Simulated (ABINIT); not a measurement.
Two runs on Te (P3_121).

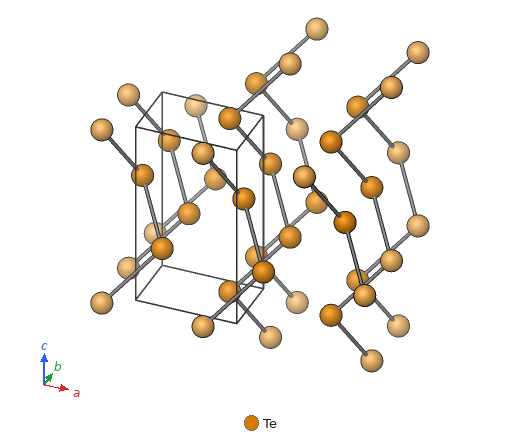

The structure (tellurium orange). 2×2×1 cells are drawn. Some periodic images of atoms are drawn too.

It takes space group P3_121 (No. 152, trigonal). Conventional cell: a = 4.457 Å, b = 4.457 Å, c = 5.929 Å, α = 90.00°, β = 90.00°, γ = 120.00°. Nearest to Te lie 2 Te at 2.84 Å.

```xyz
3
Lattice="4.4572 0.0000 0.0000 -2.2286 3.8600 0.0000 0.0000 0.0000 5.9290" Properties=species:S:1:pos:R:3 pbc="T T T"
Te    1.1736    0.0000    1.9763
Te   -0.5868    1.0164    3.9527
Te    1.6418    2.8437    0.0000
```

The cell and positions come from the Crystallography Open Database and are kept as given unless a step says otherwise. Spin-orbit coupling is left out unless a run names it.

The first (ABINIT, G0W0 on PBE, norm-conserving files, 3×3×2 mesh, 130 bands, screening to 106.1 eV, Godby-Needs plasmon pole) moved the gap on the mesh from 0.18 eV to 0.43 eV.

**Question.** What gap does the second give (ABINIT, evGW0 on PBE, norm-conserving files, 3×3×2 mesh, 130 bands, screening to 106.1 eV, Godby-Needs plasmon pole, carried to self-consistency)?

0.46 eV, that is +0.03 eV from the first. Updating the levels in G widens the gap a little.

The 3×3×2 mesh is coarse for this cell, which bears on the long-range parts of exchange and screening.

With atoms this heavy and so narrow a gap, spin-orbit coupling can invert the bands. These scalar-relativistic gaps are then model values, not to be set against experiment, and a spin-orbit change taken from DFT can't simply be added.

Measured cost of this study's runs, whether or not they are used above (ABINIT, PBE, Te, 3 atoms, cutoff 39 Ha), on shared hosts:

| run | k-mesh | bands | screening cutoff | frequencies | hardware | runs | wall time |
| --- | --- | --- | --- | --- | --- | --- | --- |
| SCF | 3×3×4 | – | – | – | 8 MPI ranks of Intel Xeon 6975P-C (Granite Rapids) | 1 | 40 s |
| states at fixed density | 3×3×2 | 142 | – | – | 6 MPI ranks of Intel Xeon 6975P-C (Granite Rapids) | 1 | 70 s |
| screening | 3×3×2 | 130 | 3.9 Ha | plasmon pole | 8 MPI ranks of Intel Xeon 6975P-C (Granite Rapids) | 1 | 59 s |
| G0W0 self-energy | 3×3×2 | 130 | 3.9 Ha | plasmon pole | 8 MPI ranks of Intel Xeon 6975P-C (Granite Rapids) | 1 | 9.2 s |
| evGW0 self-energy, one cycle | 3×3×2 | 130 | 3.9 Ha | plasmon pole | 8 MPI ranks of Intel Xeon 6975P-C (Granite Rapids) | 3 | 62 to 71 s each |

Each time is that of one step. Some steps read the files of earlier runs, which need not all be listed here.

[Paths, hosts, dates, memory and timing lines, banners, echoed tables and standing remarks are left out of the program output.]

[Logs are printed without paths, hosts, clocks, repeated set-up lines and the standing remarks that a program may print on its own settings, such as how far it seeks lower states.]

[Runs of the session that timed out or met a known fault of the program may be left out.]

[Hosts, paths, dates, database ids (printed as entryN), source tags and the programs' standing remarks are cut or masked in the printed files.]

[G0W0 gaps are taken among the corrected bands and points alone; a level outside them can change the order at an edge.]

[Where the unnamed code stands beside ABINIT at settings called matched, ABINIT's density can come from a denser mesh and the files from another edition; pairs whose starting gaps differed by over 0.03 eV were left out, so agreement reads better than it is.]
